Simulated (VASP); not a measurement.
# As seen along its three axes

Arsenolamprite (As), trigonal, space group R3̄m (No. 166), with a = 3.789 Å and c = 10.161 Å. The picture shows the structure after relaxing cell and atoms with PBEsol in VASP.

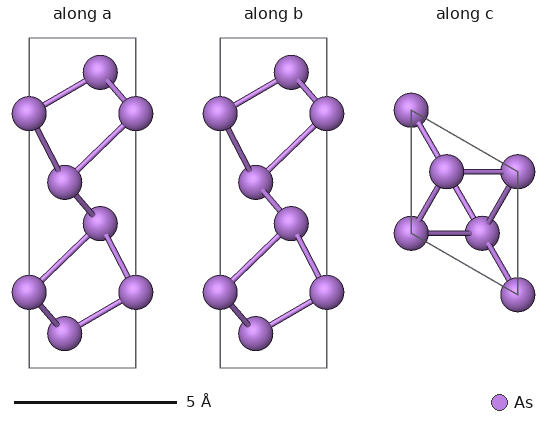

Down c the outline of the cell is a rhombus with angles of 60° and 120°, 3.79 Å on a side. The other two views show the cell's height c = 10.16 Å.

Atoms that lie behind one another merge in such a view: the 12 balls drawn show at 8 places down a, 8 places down b and 6 places down c.

Cost of the run (VASP, cell relaxation, PBEsol, As, 2 atoms, k-mesh 6×6×6, cutoff 400 eV): 14 s of wall time on 2 MPI ranks of Intel Xeon 6975P-C (Granite Rapids), shared host.
